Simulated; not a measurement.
# C6H15ClGeO3: one molecule under many settings

Aim: run C6H15ClGeO3 under a spread of inputs, and see what each costs and gives.

Computed with an electronic-structure code, Gaussian basis. Level: the settings change from run to run.

### Step 1. The relaxed structure

The geometry comes from an earlier relaxation with PBE0-D4 in a triple-zeta def2 set; it is a stationary point, not always the lowest conformer.

SMILES `CC[O][Ge]([Cl])([O]CC)[O]CC`, 26 atoms, charge 0, spin multiplicity 1.

Atoms are counted from 1 here; the program's logs count them from 0.

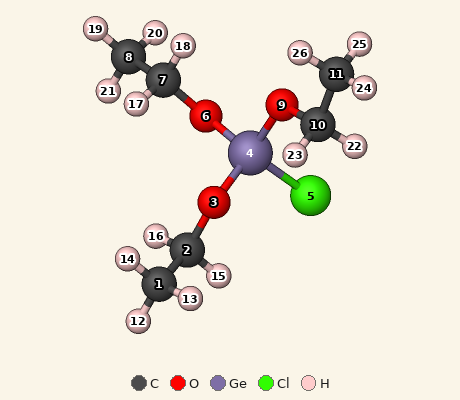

The structure; carbon dark grey, oxygen red, germanium purple, chlorine green, hydrogen pink; atoms are numbered from 1 in the order of the file.

Coordinates:

| atom | x (Å) | y (Å) | z (Å) |
| --- | --- | --- | --- |
| C1 | -0.2740 | 2.2274 | -2.8714 |
| C2 | -0.6534 | 2.0468 | -1.4238 |
| O3 | 0.1692 | 1.0300 | -0.8654 |
| Ge4 | -0.0214 | 0.5501 | 0.8117 |
| Cl5 | 0.0810 | 2.2714 | 2.0674 |
| O6 | -1.5671 | -0.1959 | 1.1373 |
| C7 | -1.8767 | -1.4346 | 0.5016 |
| C8 | -3.2888 | -1.8131 | 0.8669 |
| O9 | 1.2473 | -0.5969 | 1.1569 |
| C10 | 2.6071 | -0.2611 | 0.8984 |
| C11 | 3.4620 | -1.4588 | 1.2233 |
| H12 | -0.8892 | 3.0055 | -3.3296 |
| H13 | 0.7745 | 2.5190 | -2.9586 |
| H14 | -0.4198 | 1.2986 | -3.4264 |
| H15 | -0.5162 | 2.9848 | -0.8724 |
| H16 | -1.7108 | 1.7661 | -1.3378 |
| H17 | -1.7764 | -1.3371 | -0.5870 |
| H18 | -1.1727 | -2.2072 | 0.8309 |
| H19 | -3.5583 | -2.7638 | 0.4003 |
| H20 | -3.3882 | -1.9170 | 1.9489 |
| H21 | -3.9916 | -1.0489 | 0.5292 |
| H22 | 2.9017 | 0.5965 | 1.5160 |
| H23 | 2.7286 | 0.0265 | -0.1521 |
| H24 | 4.5152 | -1.2317 | 1.0414 |
| H25 | 3.3441 | -1.7412 | 2.2712 |
| H26 | 3.1796 | -2.3114 | 0.6026 |

### Step 2. PBE0-DH/pcseg-2

in.yaml

```yaml
crystal:
  periodic: [false, false, false]
  atoms:
    - {symbol: C, position_ang: [-0.273989, 2.227400, -2.871377]}
    - {symbol: C, position_ang: [-0.653384, 2.046752, -1.423758]}
    - {symbol: O, position_ang: [0.169175, 1.030013, -0.865419]}
    - {symbol: Ge, position_ang: [-0.021359, 0.550098, 0.811652]}
    - {symbol: Cl, position_ang: [0.080987, 2.271416, 2.067351]}
    - {symbol: O, position_ang: [-1.567087, -0.195898, 1.137348]}
    - {symbol: C, position_ang: [-1.876667, -1.434568, 0.501600]}
    - {symbol: C, position_ang: [-3.288792, -1.813104, 0.866875]}
    - {symbol: O, position_ang: [1.247303, -0.596941, 1.156921]}
    - {symbol: C, position_ang: [2.607116, -0.261086, 0.898425]}
    - {symbol: C, position_ang: [3.462000, -1.458827, 1.223320]}
    - {symbol: H, position_ang: [-0.889232, 3.005504, -3.329616]}
    - {symbol: H, position_ang: [0.774462, 2.518987, -2.958560]}
    - {symbol: H, position_ang: [-0.419791, 1.298579, -3.426353]}
    - {symbol: H, position_ang: [-0.516218, 2.984774, -0.872415]}
    - {symbol: H, position_ang: [-1.710821, 1.766132, -1.337809]}
    - {symbol: H, position_ang: [-1.776362, -1.337133, -0.586986]}
    - {symbol: H, position_ang: [-1.172682, -2.207223, 0.830867]}
    - {symbol: H, position_ang: [-3.558283, -2.763772, 0.400265]}
    - {symbol: H, position_ang: [-3.388173, -1.917036, 1.948915]}
    - {symbol: H, position_ang: [-3.991561, -1.048922, 0.529227]}
    - {symbol: H, position_ang: [2.901685, 0.596515, 1.516041]}
    - {symbol: H, position_ang: [2.728594, 0.026545, -0.152122]}
    - {symbol: H, position_ang: [4.515238, -1.231663, 1.041412]}
    - {symbol: H, position_ang: [3.344149, -1.741240, 2.271194]}
    - {symbol: H, position_ang: [3.179591, -2.311401, 0.602604]}
basis:
  gaussian: {orbitals: pcseg-2}
hamiltonian: {xc: {name: PBE0-DH}}
output: {forces: true}
```

The run is started by

```bash
$ dft run in.yaml --threads 11 --pin off --events-out ev --progress --plain --max-ram 120832MiB --backend cuda --devices 0, --max-vram 75GiB
```

The log of the run, cut to the lines that bear on the results:

```text
Functional definition: PBE0-DH
  name "PBE0-DH"
  cite "Brémond & Adamo, J. Chem. Phys. 135, 024106 (2011) doi:10.1063/1.3604569"
  cite "Perdew, Burke & Ernzerhof, Phys. Rev. Lett. 77, 3865 (1996) doi:10.1103/PhysRevLett.77.3865"
[...]
3323 factors; integrals over basis functions are off by at most 1.0e-3 eV
[...]
mean field -81620.50694938 eV, -2999.4983060232 hartree, gradient 6.9e-6 eV, S^2 0.000000; 0 other end points of the search recorded, 0 dependent functions left out
23 core orbitals not correlated: weight in the atoms' cores, before any rotation towards them, 1.000 or more for the frozen orbitals, at most 0.000 for the correlated occupied ones
reference -81620.50699321 eV, -2999.4983076339 hartree; 39, 39 occupied and 495, 495 virtual orbitals, 3323 factors
second order -69.93803040 eV of doubles, -0.00000000 eV of singles
[...]
Total energy: -81629.24924701 eV, -2999.8195795353 hartree
Atom 0 at    -0.273989     2.227400    -2.871377 Å, force     0.021491     0.003642    -0.062275 eV/Å
Atom 1 at    -0.653384     2.046752    -1.423758 Å, force    -0.018576    -0.001065     0.062214 eV/Å
Atom 2 at     0.169175     1.030013    -0.865419 Å, force    -0.150189     0.058673     0.236442 eV/Å
Atom 3 at    -0.021359     0.550098     0.811652 Å, force    -0.016620    -0.103760    -0.058569 eV/Å
Atom 4 at     0.080987     2.271416     2.067351 Å, force    -0.004258    -0.184229    -0.139485 eV/Å
[...]
Atom 10 at     3.462000    -1.458827     1.223320 Å, force     0.031804    -0.056070     0.016403 eV/Å
Atom 11 at    -0.889232     3.005504    -3.329616 Å, force     0.089895    -0.116221     0.073762 eV/Å
Atom 12 at     0.774462     2.518987    -2.958560 Å, force    -0.164997    -0.045070     0.018869 eV/Å
Atom 13 at    -0.419791     1.298579    -3.426353 Å, force     0.021117     0.144267     0.091509 eV/Å
Atom 14 at    -0.516218     2.984774    -0.872415 Å, force    -0.013356    -0.162600    -0.090453 eV/Å
Atom 15 at    -1.710821     1.766132    -1.337809 Å, force     0.180845     0.037407    -0.014871 eV/Å
Atom 16 at    -1.776362    -1.337133    -0.586986 Å, force    -0.018673    -0.005115     0.183620 eV/Å
Atom 17 at    -1.172682    -2.207223     0.830867 Å, force    -0.116476     0.137746    -0.046135 eV/Å
Atom 18 at    -3.558283    -2.763772     0.400265 Å, force     0.045624     0.142708     0.067649 eV/Å
Atom 19 at    -3.388173    -1.917036     1.948915 Å, force     0.021407     0.017153    -0.169970 eV/Å
Atom 20 at    -3.991561    -1.048922     0.529227 Å, force     0.113480    -0.118354     0.051244 eV/Å
Atom 21 at     2.901685     0.596515     1.516041 Å, force    -0.055908    -0.148321    -0.096324 eV/Å
Atom 22 at     2.728594     0.026545    -0.152122 Å, force    -0.031058    -0.055939     0.174494 eV/Å
Atom 23 at     4.515238    -1.231663     1.041412 Å, force    -0.159746    -0.029042     0.025453 eV/Å
Atom 24 at     3.344149    -1.741240     2.271194 Å, force     0.015778     0.049085    -0.164200 eV/Å
Atom 25 at     3.179591    -2.311401     0.602604 Å, force     0.041292     0.137797     0.094976 eV/Å
Dipole moment:     0.048210    -0.118280    -0.395069 e Å
```

Wall time 6.5 s (1 × H100 with 11 threads of AMD EPYC 7R13, shared host); peak host memory 4.5 GiB.

Largest force 0.295 eV/Å, dipole 1.99 D.

### Step 3. PBE0-DH/def2-TZVP

This run has atoms shaken by 0.15 Å, density fitting with cc-pVTZ-jkfit, high accuracy.

in.yaml

```yaml
crystal:
  periodic: [false, false, false]
  atoms:
    - {symbol: C, position_ang: [-0.538039, 2.321381, -2.836038]}
    - {symbol: C, position_ang: [-0.722566, 1.971414, -1.549338]}
    - {symbol: O, position_ang: [-0.183171, 0.986312, -0.977248]}
    - {symbol: Ge, position_ang: [0.034677, 0.684027, 0.910899]}
    - {symbol: Cl, position_ang: [0.140109, 2.420274, 2.307063]}
    - {symbol: O, position_ang: [-1.751603, 0.111965, 1.006296]}
    - {symbol: C, position_ang: [-1.847190, -1.221817, 0.486196]}
    - {symbol: C, position_ang: [-3.359714, -1.818470, 0.884414]}
    - {symbol: O, position_ang: [1.019880, -0.630511, 1.220312]}
    - {symbol: C, position_ang: [2.732007, -0.032102, 0.935127]}
    - {symbol: C, position_ang: [3.305053, -1.437972, 1.376143]}
    - {symbol: H, position_ang: [-0.868512, 2.869342, -3.329288]}
    - {symbol: H, position_ang: [0.943133, 2.321291, -2.965080]}
    - {symbol: H, position_ang: [-0.321059, 1.406955, -3.299250]}
    - {symbol: H, position_ang: [-0.664745, 3.079160, -0.717076]}
    - {symbol: H, position_ang: [-1.638115, 1.615542, -1.817079]}
    - {symbol: H, position_ang: [-1.895774, -1.212207, -0.184975]}
    - {symbol: H, position_ang: [-1.139935, -2.206994, 0.900314]}
    - {symbol: H, position_ang: [-3.719983, -2.697171, 0.522764]}
    - {symbol: H, position_ang: [-3.567122, -1.891652, 1.958579]}
    - {symbol: H, position_ang: [-4.055867, -0.969194, 0.541857]}
    - {symbol: H, position_ang: [2.964469, 0.593693, 1.610600]}
    - {symbol: H, position_ang: [2.834555, -0.059116, -0.198215]}
    - {symbol: H, position_ang: [4.616193, -1.200904, 1.042181]}
    - {symbol: H, position_ang: [3.251009, -1.771211, 2.545478]}
    - {symbol: H, position_ang: [3.179851, -2.357755, 0.698721]}
basis:
  gaussian: {orbitals: def2-TZVP, fitting: {mean_field: cc-pVTZ-jkfit}}
hamiltonian: {xc: {name: PBE0-DH}}
accuracy: high
```

Launched as before.

The log of the run, cut to the lines that bear on the results:

```text
Functional definition: PBE0-DH
  name "PBE0-DH"
  cite "Brémond & Adamo, J. Chem. Phys. 135, 024106 (2011) doi:10.1063/1.3604569"
  cite "Perdew, Burke & Ernzerhof, Phys. Rev. Lett. 77, 3865 (1996) doi:10.1103/PhysRevLett.77.3865"
[...]
1489 factors; integrals over basis functions are off by at most 6.9e-1 eV
[...]
mean field -81598.80669922 eV, -2998.7008365385 hartree, gradient 4.2e-8 eV, S^2 0.000000; 0 other end points of the search recorded, 0 dependent functions left out
23 core orbitals not correlated: weight in the atoms' cores, before any rotation towards them, 1.000 or more for the frozen orbitals, at most 0.000 for the correlated occupied ones
reference -81598.80670246 eV, -2998.7008366576 hartree; 39, 39 occupied and 392, 392 virtual orbitals, 1489 factors
second order -73.65771366 eV of doubles, -0.00000000 eV of singles
Total energy: -81608.01391666 eV, -2999.0391955388 hartree
```

It took 2.6 s on 1 × H100 with 11 threads of AMD EPYC 7R13, shared host; peak host memory 1.9 GiB.

### Step 4. B3LYP/cc-pVTZ

Set apart from the defaults: charge +1, multiplicity 2, atoms shaken by 0.03 Å, D4 dispersion.

in.yaml

```yaml
crystal:
  periodic: [false, false, false]
  atoms:
    - {symbol: C, position_ang: [-0.198066, 2.226429, -2.900529]}
    - {symbol: C, position_ang: [-0.638171, 2.081586, -1.424744]}
    - {symbol: O, position_ang: [0.171336, 0.976861, -0.871708]}
    - {symbol: Ge, position_ang: [0.026932, 0.579519, 0.814498]}
    - {symbol: Cl, position_ang: [0.115607, 2.251550, 2.102210]}
    - {symbol: O, position_ang: [-1.623345, -0.114981, 1.122855]}
    - {symbol: C, position_ang: [-1.881401, -1.468039, 0.462137]}
    - {symbol: C, position_ang: [-3.271919, -1.825191, 0.836083]}
    - {symbol: O, position_ang: [1.267637, -0.628836, 1.158377]}
    - {symbol: C, position_ang: [2.522212, -0.238543, 0.904550]}
    - {symbol: C, position_ang: [3.443208, -1.487184, 1.197394]}
    - {symbol: H, position_ang: [-0.897134, 2.941789, -3.349419]}
    - {symbol: H, position_ang: [0.846837, 2.511336, -2.953125]}
    - {symbol: H, position_ang: [-0.465151, 1.317352, -3.371804]}
    - {symbol: H, position_ang: [-0.511511, 2.938679, -0.854982]}
    - {symbol: H, position_ang: [-1.696368, 1.778870, -1.340966]}
    - {symbol: H, position_ang: [-1.743959, -1.358915, -0.584741]}
    - {symbol: H, position_ang: [-1.165835, -2.224571, 0.861425]}
    - {symbol: H, position_ang: [-3.544617, -2.720214, 0.458040]}
    - {symbol: H, position_ang: [-3.392574, -1.933878, 1.936343]}
    - {symbol: H, position_ang: [-4.002758, -1.038209, 0.521202]}
    - {symbol: H, position_ang: [2.888385, 0.612865, 1.515464]}
    - {symbol: H, position_ang: [2.676670, 0.008309, -0.156387]}
    - {symbol: H, position_ang: [4.517512, -1.239936, 1.073302]}
    - {symbol: H, position_ang: [3.317795, -1.720671, 2.297973]}
    - {symbol: H, position_ang: [3.149313, -2.282653, 0.593206]}
basis:
  gaussian: {orbitals: cc-pVTZ}
total_charge: 1
magnetization: {spin_polarized: true, initial_magnetization: 1}
hamiltonian: {xc: {name: B3LYP}, dispersion: d4}
output: {forces: true}
```

Same command.

The log of the run, cut to the lines that bear on the results:

```text
Functional definition: B3LYP
  name "B3LYP"
  cite "Stephens, Devlin, Chabalowski & Frisch, J. Phys. Chem. 98, 11623 (1994) doi:10.1021/j100096a001"
  cite "Becke, Phys. Rev. A 38, 3098 (1988) doi:10.1103/PhysRevA.38.3098"
  cite "Lee, Yang & Parr, Phys. Rev. B 37, 785 (1988) doi:10.1103/PhysRevB.37.785"
  cite "Vosko, Wilk & Nusair, Can. J. Phys. 58, 1200 (1980) doi:10.1139/p80-159"
[...]
3087 factors; their error is unknown
[...]
mean field -81649.68953407 eV, -3000.5707462299 hartree, gradient 1.2e-5 eV, S^2 0.755913; 10 other end points of the search recorded, 0 dependent functions left out
[...]
reference -81649.68994303 eV, -3000.5707612587 hartree; 62, 61 occupied and 495, 496 virtual orbitals, 3087 factors
Total energy: -81650.66771545 eV, -3000.6066937325 hartree
Atom 0 at    -0.198066     2.226429    -2.900529 Å, force    -1.311961     0.630802     1.418325 eV/Å
[...]
Atom 16 at    -1.743959    -1.358915    -0.584741 Å, force     0.299429     0.229452    -1.086781 eV/Å
Atom 17 at    -1.165835    -2.224571     0.861425 Å, force    -0.092209     0.696198    -0.253061 eV/Å
Atom 18 at    -3.544617    -2.720214     0.458040 Å, force    -0.881413    -2.904294    -1.573157 eV/Å
Atom 19 at    -3.392574    -1.933878     1.936343 Å, force     0.293544     0.228016    -0.580446 eV/Å
Atom 20 at    -4.002758    -1.038209     0.521202 Å, force     0.589790    -0.675312     0.093831 eV/Å
Atom 21 at     2.888385     0.612865     1.515464 Å, force    -0.504330    -0.038412    -0.351844 eV/Å
Atom 22 at     2.676670     0.008309    -0.156387 Å, force    -0.032192     0.191690    -0.369550 eV/Å
Atom 23 at     4.517512    -1.239936     1.073302 Å, force    -0.688504    -0.089371    -0.245936 eV/Å
Atom 24 at     3.317795    -1.720671     2.297973 Å, force    -0.065191     0.053413    -1.190690 eV/Å
Atom 25 at     3.149313    -2.282653     0.593206 Å, force    -0.332651    -1.438688    -0.870648 eV/Å
Dipole moment:     0.034506    -0.336472    -0.552464 e Å
```

Run time: 11 s. Hardware: 1 × H100 with 11 threads of AMD EPYC 7R13, shared host; peak host memory 1.6 GiB.

Largest force 4.040 eV/Å, ⟨S²⟩ 0.756.

### Step 5. BLYP/STO-3G

Set apart from the defaults: density fitting with def2-universal-jkfit.

in.yaml

```yaml
crystal:
  periodic: [false, false, false]
  atoms:
    - {symbol: C, position_ang: [-0.273989, 2.227400, -2.871377]}
    - {symbol: C, position_ang: [-0.653384, 2.046752, -1.423758]}
    - {symbol: O, position_ang: [0.169175, 1.030013, -0.865419]}
    - {symbol: Ge, position_ang: [-0.021359, 0.550098, 0.811652]}
    - {symbol: Cl, position_ang: [0.080987, 2.271416, 2.067351]}
    - {symbol: O, position_ang: [-1.567087, -0.195898, 1.137348]}
    - {symbol: C, position_ang: [-1.876667, -1.434568, 0.501600]}
    - {symbol: C, position_ang: [-3.288792, -1.813104, 0.866875]}
    - {symbol: O, position_ang: [1.247303, -0.596941, 1.156921]}
    - {symbol: C, position_ang: [2.607116, -0.261086, 0.898425]}
    - {symbol: C, position_ang: [3.462000, -1.458827, 1.223320]}
    - {symbol: H, position_ang: [-0.889232, 3.005504, -3.329616]}
    - {symbol: H, position_ang: [0.774462, 2.518987, -2.958560]}
    - {symbol: H, position_ang: [-0.419791, 1.298579, -3.426353]}
    - {symbol: H, position_ang: [-0.516218, 2.984774, -0.872415]}
    - {symbol: H, position_ang: [-1.710821, 1.766132, -1.337809]}
    - {symbol: H, position_ang: [-1.776362, -1.337133, -0.586986]}
    - {symbol: H, position_ang: [-1.172682, -2.207223, 0.830867]}
    - {symbol: H, position_ang: [-3.558283, -2.763772, 0.400265]}
    - {symbol: H, position_ang: [-3.388173, -1.917036, 1.948915]}
    - {symbol: H, position_ang: [-3.991561, -1.048922, 0.529227]}
    - {symbol: H, position_ang: [2.901685, 0.596515, 1.516041]}
    - {symbol: H, position_ang: [2.728594, 0.026545, -0.152122]}
    - {symbol: H, position_ang: [4.515238, -1.231663, 1.041412]}
    - {symbol: H, position_ang: [3.344149, -1.741240, 2.271194]}
    - {symbol: H, position_ang: [3.179591, -2.311401, 0.602604]}
basis:
  gaussian: {orbitals: STO-3G, fitting: {mean_field: def2-universal-jkfit}}
hamiltonian: {xc: {name: BLYP}}
output: {forces: true}
```

The run is started by

```bash
$ dft run in.yaml --threads 11 --pin off --events-out ev --progress --plain --max-ram 120832MiB --backend cpu
```

The log of the run, cut to the lines that bear on the results:

```text
Functional definition: BLYP
  name "BLYP"
  cite "Becke, Phys. Rev. A 38, 3098 (1988) doi:10.1103/PhysRevA.38.3098"
  cite "Lee, Yang & Parr, Phys. Rev. B 37, 785 (1988) doi:10.1103/PhysRevB.37.785"
[...]
1345 factors; integrals over basis functions are off by at most 1.6e-2 eV
[...]
mean field -80690.11429450 eV, -2965.3070065991 hartree, gradient 6.8e-5 eV, S^2 0.000000; 0 other end points of the search recorded, 0 dependent functions left out
[...]
reference -80690.11476014 eV, -2965.3070237109 hartree; 62, 62 occupied and 25, 25 virtual orbitals, 1345 factors
Total energy: -80690.11476014 eV, -2965.3070237109 hartree
Atom 0 at    -0.273989     2.227400    -2.871377 Å, force     0.273211     0.272856    -1.398771 eV/Å
Atom 1 at    -0.653384     2.046752    -1.423758 Å, force    -0.876316     0.410618     1.088393 eV/Å
[...]
Atom 16 at    -1.776362    -1.337133    -0.586986 Å, force    -0.013943    -0.260818    -1.160725 eV/Å
Atom 17 at    -1.172682    -2.207223     0.830867 Å, force     0.566610    -1.093179     0.146446 eV/Å
Atom 18 at    -3.558283    -2.763772     0.400265 Å, force    -0.192976    -0.553593    -0.257080 eV/Å
Atom 19 at    -3.388173    -1.917036     1.948915 Å, force    -0.090146    -0.071479     0.645480 eV/Å
Atom 20 at    -3.991561    -1.048922     0.529227 Å, force    -0.437111     0.438270    -0.192596 eV/Å
Atom 21 at     2.901685     0.596515     1.516041 Å, force     0.622529     0.866376     0.495974 eV/Å
Atom 22 at     2.728594     0.026545    -0.152122 Å, force     0.489062     0.349833    -1.060196 eV/Å
Atom 23 at     4.515238    -1.231663     1.041412 Å, force     0.625368     0.097114    -0.093664 eV/Å
Atom 24 at     3.344149    -1.741240     2.271194 Å, force    -0.052017    -0.186768     0.622368 eV/Å
Atom 25 at     3.179591    -2.311401     0.602604 Å, force    -0.142571    -0.528145    -0.354032 eV/Å
Dipole moment:     0.031562    -0.352784    -0.468383 e Å
```

It took 0.7 s on 11 threads of AMD EPYC 7R13, shared host.

Largest force 3.155 eV/Å, dipole 2.82 D.

### Step 6. B3LYP/cc-pVDZ

Set apart from the defaults: charge +1, multiplicity 2, D3(BJ) with three-body dispersion, the search for lower states set to full.

Changes to in.yaml since step 5:

```diff
@@ -30,4 +30,7 @@
 basis:
-  gaussian: {orbitals: STO-3G, fitting: {mean_field: def2-universal-jkfit}}
-hamiltonian: {xc: {name: BLYP}}
+  gaussian: {orbitals: cc-pVDZ}
+total_charge: 1
+magnetization: {spin_polarized: true, initial_magnetization: 1}
+hamiltonian: {xc: {name: B3LYP}, dispersion: d3bjatm}
+scf: {lower_state_search: full}
 output: {forces: true}
```

The command is unchanged.

The log of the run, cut to the lines that bear on the results:

```text
Functional definition: B3LYP
  name "B3LYP"
  cite "Stephens, Devlin, Chabalowski & Frisch, J. Phys. Chem. 98, 11623 (1994) doi:10.1021/j100096a001"
  cite "Becke, Phys. Rev. A 38, 3098 (1988) doi:10.1103/PhysRevA.38.3098"
  cite "Lee, Yang & Parr, Phys. Rev. B 37, 785 (1988) doi:10.1103/PhysRevB.37.785"
  cite "Vosko, Wilk & Nusair, Can. J. Phys. 58, 1200 (1980) doi:10.1139/p80-159"
[...]
2332 factors; integrals over basis functions are off by at most 1.2e-3 eV
[...]
mean field -81643.29420682 eV, -3000.3357222883 hartree, gradient 5.7e-6 eV, S^2 0.754738; 22 other end points of the search recorded, 0 dependent functions left out
[...]
reference -81643.29462528 eV, -3000.3357376663 hartree; 62, 61 occupied and 184, 185 virtual orbitals, 2332 factors
Total energy: -81644.37174989 eV, -3000.3753212658 hartree
[...]
Atom 16 at    -1.776362    -1.337133    -0.586986 Å, force     0.341345     0.048477    -0.431610 eV/Å
Atom 17 at    -1.172682    -2.207223     0.830867 Å, force     0.556415    -0.327755     0.140078 eV/Å
Atom 18 at    -3.558283    -2.763772     0.400265 Å, force    -0.023904    -0.242427    -0.112864 eV/Å
Atom 19 at    -3.388173    -1.917036     1.948915 Å, force    -0.086403    -0.034875     0.333119 eV/Å
Atom 20 at    -3.991561    -1.048922     0.529227 Å, force    -0.183627     0.271405    -0.103288 eV/Å
Atom 21 at     2.901685     0.596515     1.516041 Å, force    -0.008326     0.517419     0.229681 eV/Å
Atom 22 at     2.728594     0.026545    -0.152122 Å, force    -0.161431     0.421650    -0.441251 eV/Å
Atom 23 at     4.515238    -1.231663     1.041412 Å, force     0.246688     0.110487    -0.032396 eV/Å
Atom 24 at     3.344149    -1.741240     2.271194 Å, force     0.006556    -0.125458     0.325666 eV/Å
Atom 25 at     3.179591    -2.311401     0.602604 Å, force    -0.115609    -0.248280    -0.189371 eV/Å
Dipole moment:     0.120001    -0.342087    -0.594483 e Å
```

Run time: 49 s. Hardware: 11 threads of AMD EPYC 7R13, shared host; peak memory 2 GiB.

Largest force 2.031 eV/Å, ⟨S²⟩ 0.755.

### Step 7. B97/x2c-TZVPPall

Set apart from the defaults: charge -1, multiplicity 2.

Changes to in.yaml since step 6:

```diff
@@ -30,7 +30,5 @@
 basis:
-  gaussian: {orbitals: cc-pVDZ}
-total_charge: 1
+  gaussian: {orbitals: x2c-TZVPPall}
+total_charge: -1
 magnetization: {spin_polarized: true, initial_magnetization: 1}
-hamiltonian: {xc: {name: B3LYP}, dispersion: d3bjatm}
-scf: {lower_state_search: full}
-output: {forces: true}
+hamiltonian: {xc: {name: B97}}
```

The run is started by

```bash
$ dft run in.yaml --threads 11 --pin off --events-out ev --progress --plain --max-ram 120832MiB --backend cuda --devices 0, --max-vram 75GiB
```

The log of the run, cut to the lines that bear on the results:

```text
Functional definition: B97
  name "B97"
  cite "Becke, J. Chem. Phys. 107, 8554 (1997) doi:10.1063/1.475007"
[...]
      + integral(e_c_pw_opposite_spin*poly(b97_u_opposite, cos0, cos1, cos2))
3132 factors; their error is unknown
[...]
mean field -82285.67387655 eV, -3023.9427397303 hartree, gradient 7.3e-5 eV, S^2 0.751208; 3 other end points of the search recorded, 0 dependent functions left out
reference -82285.67392949 eV, -3023.9427416758 hartree; 63, 62 occupied and 516, 517 virtual orbitals, 3132 factors
Total energy: -82285.67392949 eV, -3023.9427416758 hartree
Relativity: scalar
```

Run time: 5.5 s. Hardware: 1 × H100 with 11 threads of AMD EPYC 7R13, shared host; peak host memory 1.5 GiB.

⟨S²⟩ 0.751.

(Continued in part 2 of 2.)
